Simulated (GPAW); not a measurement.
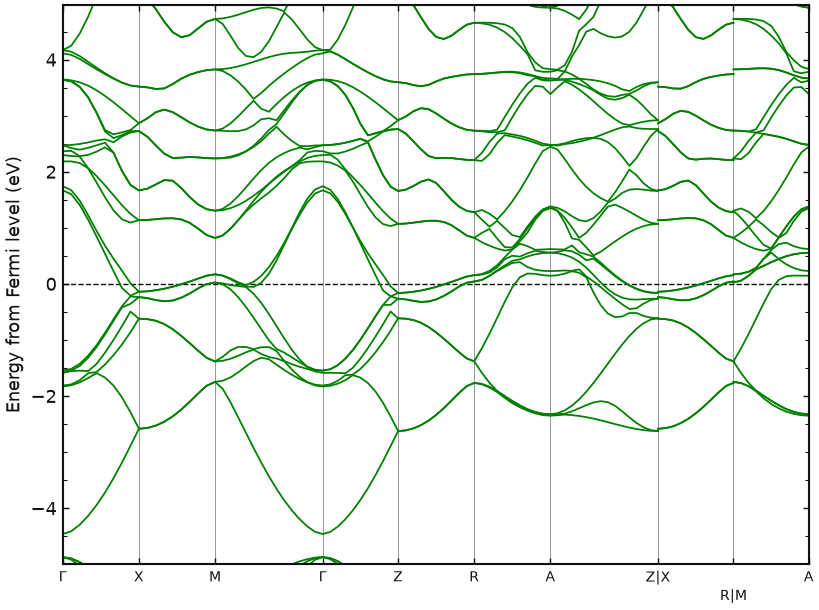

Band structure. Energies are counted from the Fermi level.

Question: Which Bravais lattice do the labels of the path belong to?

Answer: A primitive tetragonal lattice: the path Γ–X–M–Γ–Z–R–A–Z|X–R|M–A runs through the special points of its Brillouin zone.

System: Zr₂O, space group P4_2/nnm, 6 atoms in the cell.

Space group P4_2/nnm:1 (No. 134). a = 4.876 Å, b = 4.876 Å, c = 4.925 Å, α = 90.00°, β = 90.00°, γ = 90.00°
```tsv
atom	site	symmetry	x	y	z
Zr	4f	..2/m	0.7500	0.7500	0.7500
O	2a	-42m	0.5000	0.5000	0.5000
```

Method: PBEsol, PAW data sets generated in the run's folder for this functional, no spin polarisation, no spin-orbit coupling, 4×4×4 k mesh, 800 eV cutoff, Fermi-Dirac smearing of 0.05 eV (GPAW 26.7.0).

Question: Does this material conduct, going by its bands?

Answer: A metal: bands cross the Fermi level along this path.

The k mesh is thin for a metal, so its Fermi level is uncertain. The cell is under a strain of +1 % (uniaxial z). The cell is at −8 GPa in this functional. The cell comes from a database of computed structures, and whether it is the stable form of this composition wasn't checked. Bands are joined in order of energy, so crossings between the computed points show as kinks or gaps.

Run time: the PBEsol band structure behind this (6 atoms in its input) needed 9.3 min of wall time on one thread of Arm Neoverse V1. The host was shared with other jobs, which can slow a run.
